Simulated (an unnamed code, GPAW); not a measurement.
# Energy-loss spectra of MoS2 (model structure) at finite momentum

What would EELS show for MoS2 (model structure) at finite q? The cell was made here by substitution or stacking, whether or not such a phase is known. The cell is first relaxed with the unnamed code.

Program: GPAW 26.7.0. Level of theory: DFT, PBE, plane-wave PAW (GPAW data sets), scalar-relativistic, RPA, finite momentum transfer. Results are calculated unless marked as measured.

## (1) The structure

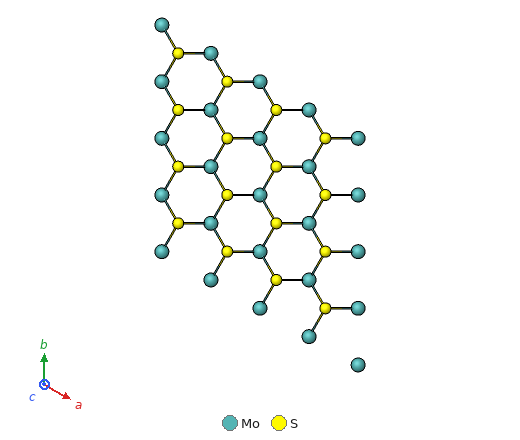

Start, viewed from above; molybdenum teal, sulfur yellow. 4×4×1 cells are drawn. Bonds to atoms that aren't drawn are left out. Some periodic images of atoms are drawn too.

The cell holds 3 atoms: 1 Mo and 2 S. Cell: a = 3.093 Å, b = 3.093 Å, c = 29.962 Å, α = 90.0°, β = 90.0°, γ = 120.0°. All Se replaced by S in a single layer of MoSe2. Vacuum lies along c. The height across the vacuum is the one that the program set for its solve, not the one typed.

## (2) Relaxation

Spectra hang on bond lengths, so the cell is first brought to its minimum.

This step: DFT, PBE, plane-wave PAW, default files, scalar-relativistic, relaxation (unnamed code).

input.yaml reads:

```yaml
crystal:
  lattice:
    - [3.093477419, -5.8e-09, 0.0]
    - [-1.5467387045, 2.6790300338, 0.0]
    - [0.0, 0.0, 19.30763106]
  atoms:
    - { symbol: Mo, position: [0.0, 0.0, 0.5] }
    - { symbol: S, position: [0.3333333333, 0.6666666667, 0.57978623] }
    - { symbol: S, position: [0.3333333333, 0.6666666667, 0.42021377] }
  periodic: [true, true, false]
kpoints:
  mp_grid: { grid: [8, 8, 1] }
scf:
  occupations: { method: fermi_dirac, width: 0.05 }
hamiltonian:
  xc: pbe
output:
  forces: true
  stress: true
relax:
  f_tol: 0.02
  max_steps: 50
  cell: {}
```

Launch:

```
> dft run input.yaml --threads 1 --pin off --max-ram 4096MiB --backend cpu --events-out ev --progress --plain --runs-dir out
```

Numbers of over 12 decimals in the logs are rounded to 6 here.

Output:

```text
[...]
F+E_penalty+E_count = -6762.81580570 eV   max|allowed force component| = 1.792e-3 eV/Å   (the final SCF, on the basis selected at the relaxed cell)
  cell:  # Å, volume = 263.1767 Å³
    - [3.184737, -5.9574634982883835e-9, 0]
    - [-1.592368, 2.758063, 0]
    - [0, 0, 29.961932]
  atoms:
    - { symbol: Mo, position: [4.111937129797071e-18, 3.289549702545188e-17, 0.322203] }
    - { symbol: S, position: [0.333333, 0.666667, 0.374362] }
    - { symbol: S, position: [0.333333, 0.666667, 0.270044] }
[key lines of the parts left out:]
SCF converged after 7 iterations
Free energy (F): -6762.815806 eV
Fermi energy:    -5.056747 eV
P = ½ c Tr σ = -0.0072 N/m
```

It took 17 s on 1 thread of Arm Neoverse V2, shared host; peak memory 0.4 GiB.

With the open boundary the program solves in a cell lengthened to 30.0 Å along the normal; volumes below are of that cell.

Relaxation path:

```csv
step,energy less that of the first step (eV),largest force component (eV/Å),volume (Å³)
1,0.0000,1.0965,248.31
2,-0.1349,0.0431,264.25
3,-0.1352,0.0434,262.83
4,-0.1354,0.0016,263.18
5*,-0.1357,0.0018,263.18
```

Relaxation steps marked * repeat the geometry before them on a plane-wave basis chosen anew for their cell, so energy and pressure can jump there.

Forces are held to the 12 operations that the run works with; a distortion that breaks them can't arise in this run.

```
cell as run  before  after  change
      a (Å)   3.093  3.185  +3.0 %
      b (Å)   3.093  3.185  +3.0 %
```

The atoms that moved most (Å, along periodic axes as changes of fractional coordinates times the final cell, across vacuum about the mean position):

| atom | dx | dy | dz | length |
| --- | --- | --- | --- | --- |
| S3 | 0.000 | 0.000 | -0.022 | 0.022 |
| S2 | 0.000 | 0.000 | 0.022 | 0.022 |

The relaxed structure:

```xyz
3
Lattice="3.1847 0.0000 0.0000 -1.5924 2.7581 0.0000 0.0000 0.0000 29.9619" Properties=species:S:1:pos:R:3
Mo    0.0000    0.0000    9.6538
S     0.0000    1.8387   11.2166
S     0.0000    1.8387    8.0910
```

The relaxation ends with a largest force component of 0.0018 eV/Å.

## (3) Ground state

The self-consistent density comes first; it also tells whether there is a gap, which decides the occupations and the need for a Drude term.

This step: DFT, PBE, plane-wave PAW (GPAW data sets), scalar-relativistic, ground state (GPAW 26.7.0).

The cell differs from the one that the last finished run ended in (c 29.962 → 19.308 Å).

gs.py reads:

```python
from ase import Atoms
from ase.dft.bandgap import bandgap
from gpaw import GPAW, PW, FermiDirac

atoms = Atoms(['Mo', 'S', 'S'],
              cell=[[3.184736567706, -0.000000005973, 0.000000000000],
                    [-1.592368278680, 2.758062774981, 0.000000000000],
                    [0.000000000000, 0.000000000000, 19.307631060000]],
              scaled_positions=[[0.000000000000, 0.000000000000, 0.500000000000],
                                [0.333333333333, 0.666666666667, 0.580940990200],
                                [0.333333333333, 0.666666666667, 0.419059009800]],
              pbc=[True, True, False])
atoms.calc = GPAW(mode=PW(450), xc='PBE', kpts={'size': (8, 8, 1), 'gamma': True},
                  occupations=FermiDirac(0.05), maxiter=150, txt='gs.txt')
print('energy (eV)', atoms.get_potential_energy())
print('Fermi level (eV)', atoms.calc.get_fermi_level())
print('valence electrons', atoms.calc.get_number_of_electrons())
print('gap (eV)', bandgap(atoms.calc, output=None)[0])
print('direct gap (eV)', bandgap(atoms.calc, direct=True, output=None)[0])
atoms.calc.write('gs.gpw')
```

Launch:

```
> OMP_NUM_THREADS=1 python gs.py
```

Output:

```text
__  _  _
 | _ |_)|_||  |
 |__||  | ||/\| - 26.7.0

Versions:
  Python: 3.12.14
  ASE:    3.29.0
  Numpy:  2.5.5
  Scipy:  1.18.1
  Libxc:  7.0.0

Input parameters:
  mode=PW(ecut=450.000000),
  kpts=MonkhorstPack(size=(8, 8, 1), gamma=True),
  maxiter=150,
  occupations=Occupations(name='fermi-dirac', width=0.05, fixmagmom=False),
  xc=XC(name='PBE')

Diagonalizing LCAO Hamiltonian
Converting LCAO to pw mode

[...]
|         18 |         3.950 |     0.000 |
|         19 |         4.465 |     0.000 |

Gap: 1.816 eV
Transition (v -> c):
  (s=0, k=0, n=12, [0.00, 0.00, 0.00]) -> (s=0, k=6, n=13, [0.38, 0.38, 0.00])
Direct/indirect transitions are different
Direct gap: 1.962 eV
Transition at: (s=0, k=6, n=12, [0.38, 0.38, 0.00])
vacuum-level: 4.253  # V

--- standard output ---
energy (eV) -22.101273
Fermi level (eV) -0.820128
valence electrons 26.0
gap (eV) 1.815559
direct gap (eV) 1.962150
[key lines of the parts left out:]
Converged in 10 steps
Free energy:     -22.101273
dipole moment: (-9.458774, -8.305940, 0.000006)  # |e|*Ang
```

This step gave:

* energy: -22.10 eV
* Fermi energy: -0.8201 eV
* gap on the k-mesh: 1.816 eV
* direct gap on the mesh: 1.962 eV
* electrons: 26

There is a gap, 1.82 eV on this mesh (points off the mesh can give less).

## (4) Bands for the response

The response needs many more empty bands than the density does.

This step: DFT, PBE, plane-wave PAW (GPAW data sets), scalar-relativistic, bands at fixed density (GPAW 26.7.0).

nscf.py reads:

```python
from ase.dft.bandgap import bandgap
from gpaw import GPAW, FermiDirac

calc = GPAW('gs.gpw').fixed_density(kpts={'size': (24, 24, 1), 'gamma': True}, nbands=52, convergence={'bands': 46},
                                    occupations=FermiDirac(0.001), txt='nscf.txt')
print('gap (eV)', bandgap(calc, output=None)[0])
print('direct gap (eV)', bandgap(calc, direct=True, output=None)[0])
print('top band over the Fermi level (eV)', min(calc.get_eigenvalues(kpt=k)[45] for k in range(len(calc.get_ibz_k_points()))) - calc.get_fermi_level())
calc.write('full.gpw', mode='all')
```

Launch:

```
> OMP_NUM_THREADS=1 python nscf.py
```

Output:

```text
Diagonalizing LCAO Hamiltonian
Converting LCAO to pw mode
convergence criteria:
- Maximum integral of absolute [eigenst]ate change: 4e-08 eV^2 / valence electron
maximum number of iterations: 150

SCF iterations
|iter     |      energy | eigst |  dens |
|iter:   1||             | +3.40 |       |
|iter:   2||             | +2.07 |       |
|iter:   3||             | +1.19 |       |
[...]
|iter:  15||             | -6.74 |       |
|iter:  16||             | -7.13 |       |
|iter:  17||             | -7.53c|       |
SCF steps: 17
  __  _  _
 | _ |_)|_||  |
 |__||  | ||/\| - 26.7.0

Versions:
  Python: 3.12.14
  ASE:    3.29.0
  Numpy:  2.5.5
  Scipy:  1.18.1
  Libxc:  7.0.0

Input parameters:
  mode=PW(ecut=450.000000),
  convergence={'bands': 46},
  gpts=array([16, 16, 96]),
  kpts=MonkhorstPack(size=(24, 24, 1), gamma=True),
  maxiter=150,
  nbands=52,
  occupations=Occupations(name='fermi-dirac', width=0.001, fixmagmom=False),
  parallel={},
  xc=XC(name='PBE')

--- standard output ---
gap (eV) 1.638969
direct gap (eV) 1.658306
top band over the Fermi level (eV) 17.586185
```

This step gave:

```
gap on the k-mesh      : 1.639 eV
direct gap on the mesh : 1.658 eV
```

## (5) Loss at finite momentum

At finite momentum transfer the loss function −Im 1/ε shows plasmons and single-particle transitions.

This step: DFT, PBE, plane-wave PAW (GPAW data sets), scalar-relativistic, RPA, finite momentum transfer (GPAW 26.7.0).

eels.py reads:

```python
import numpy as np
from gpaw.response.df import DielectricFunction

df = DielectricFunction('full.gpw', frequencies={'type': 'nonlinear', 'domega0': 0.03, 'omega2': 8},
                        ecut=50,
                        eta=0.1,
                        nbands=46,
                        truncation='2D',
                        txt='df.txt')
for i, q_c in enumerate([[0.0000000000, 0.0416666667, 0.0000000000], [0.0000000000, 0.0833333333, 0.0000000000], [0.0000000000, 0.2083333333, 0.0000000000], [0.0000000000, 0.3333333333, 0.0000000000], [0.0000000000, 0.5000000000, 0.0000000000]]):
    df.get_eels_spectrum(xc='RPA', q_c=np.array(q_c), filename=f'eels_{i}.csv')
```

Launch:

```
> OMP_NUM_THREADS=1 python eels.py
```

Output:

```text
Using integrator: PointIntegrator
NonLinearFrequencyDescriptor(from 0.000 to 85.358 eV, 526 points)
Nonperiodic BCs:  [False False  True]
Using integrator: PointIntegrator
NonLinearFrequencyDescriptor(from 0.000 to 85.358 eV, 526 points)
Nonperiodic BCs:  [False False  True]

Calculating chi0 body with:
    Ground state adapter containing:
    Number of spins: 1
    Number of kpoints: 576
    Number of irreducible kpoints: 61
    Number of completely occupied states: 13
    Number of partially occupied states: 13

    Linear response parametrization:
    q_c: [0.0, 0.0416666667, 0.0]
    Number of frequency points: 526
    Planewave cutoff: 50.0
    Number of bands: 46
    Number of planewaves: 125
    Broadening (eta): 0.1

Integrating chi0 body.

Symmetries of q_c:
    Direct symmetries (Uq -> q): 4
    Indirect symmetries (TUq -> q): 0
In total 4 allowed symmetries.

300 groups of equivalent kpoints. 47.916667% reduction.

Integral kind: spectral function
```

Read-outs, printed or worked out from the files:

| Item | Value |
| --- | --- |
| centre of weight of the strongest loss peak in the window | 7.550 eV |

The loss function −Im 1/ε(q,E) has structure finer than the step of the table below, so its rows give means over 1 eV, whole bins alone (the curve runs from 0 to 17.5 eV). Peaks (eV: height): q = 0.09 Å⁻¹ 7.8: 1.84, 12.3: 1.41; q = 0.19 Å⁻¹ 8.1: 0.906, 16.0: 1.16; q = 0.47 Å⁻¹ 8.5: 0.408, 16.4: 0.560; q = 0.76 Å⁻¹ 8.6: 0.248, 16.2: 0.300; q = 1.14 Å⁻¹ 6.3: 0.0849, 9.3: 0.210, 17.3: 0.197.

The momentum lies along (0.00, 1.00, 0.00); shown as far as the bands summed reach, 17 eV; for a sheet the height is as the program scales it. Table of loss function −Im 1/ε(q,E) by energy loss; means over each step:

| energy loss (eV) | q = 0.09 Å⁻¹ | q = 0.19 Å⁻¹ | q = 0.47 Å⁻¹ | q = 0.76 Å⁻¹ | q = 1.14 Å⁻¹ |
| --- | --- | --- | --- | --- | --- |
| 1 | 0.00641 | 0.00259 | 0.00104 | 7.3e-4 | 4.5e-4 |
| 2 | 0.0530 | 0.0216 | 0.00958 | 0.00727 | 0.00289 |
| 3 | 0.200 | 0.0803 | 0.0353 | 0.0247 | 0.0167 |
| 4 | 0.364 | 0.140 | 0.0560 | 0.0401 | 0.0249 |
| 5 | 0.596 | 0.222 | 0.0747 | 0.0462 | 0.0319 |
| 6 | 0.727 | 0.273 | 0.101 | 0.0720 | 0.0592 |
| 7 | 1.25 | 0.468 | 0.151 | 0.0875 | 0.0637 |
| 8 | 1.40 | 0.768 | 0.259 | 0.141 | 0.0797 |
| 9 | 0.719 | 0.508 | 0.325 | 0.240 | 0.142 |
| 10 | 0.683 | 0.401 | 0.170 | 0.140 | 0.107 |
| 11 | 0.998 | 0.479 | 0.189 | 0.120 | 0.0952 |
| 12 | 1.24 | 0.649 | 0.224 | 0.141 | 0.0909 |
| 13 | 1.27 | 0.845 | 0.280 | 0.156 | 0.114 |
| 14 | 1.20 | 0.937 | 0.350 | 0.192 | 0.123 |
| 15 | 1.05 | 1.02 | 0.394 | 0.216 | 0.129 |
| 16 | 0.809 | 1.05 | 0.494 | 0.271 | 0.149 |

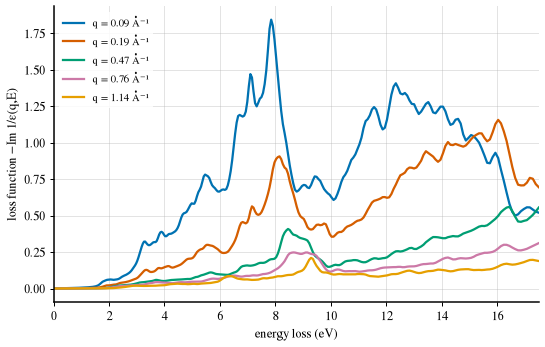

Loss function −Im 1/ε(q,E) against energy loss.

## (6) Summary of results

| Item | Value |
| --- | --- |
| centre of weight of the strongest loss peak in the window (loss at finite momentum, q = 0.10 per Å) | 7.55 eV |

**Reading.** At q = 0.09 Å⁻¹ the loss function has distinct maxima near 7.1 eV, 7.9 eV, 11.6 eV and 12.3 eV. Heights and fine structure depend on the k-mesh and the broadening typed. The window ends at 17 eV, and stronger loss can lie above it. Excitons are missing, and the PBE gap sets the onset of loss too low as a rule. Besides steps told in other documents, this task had 1 step that the program refused or didn't finish; those not told in a step above aren't shown.

[Machine, clock and banner lines and Python warnings are left out of the logs.]

[Logs are printed without paths, hosts, clocks, repeated set-up lines and the standing remarks that a program may print on its own settings, such as how far it seeks lower states.]

[Hosts, paths, dates, database ids (printed as entryN), source tags and the programs' standing remarks are cut or masked in the printed files.]
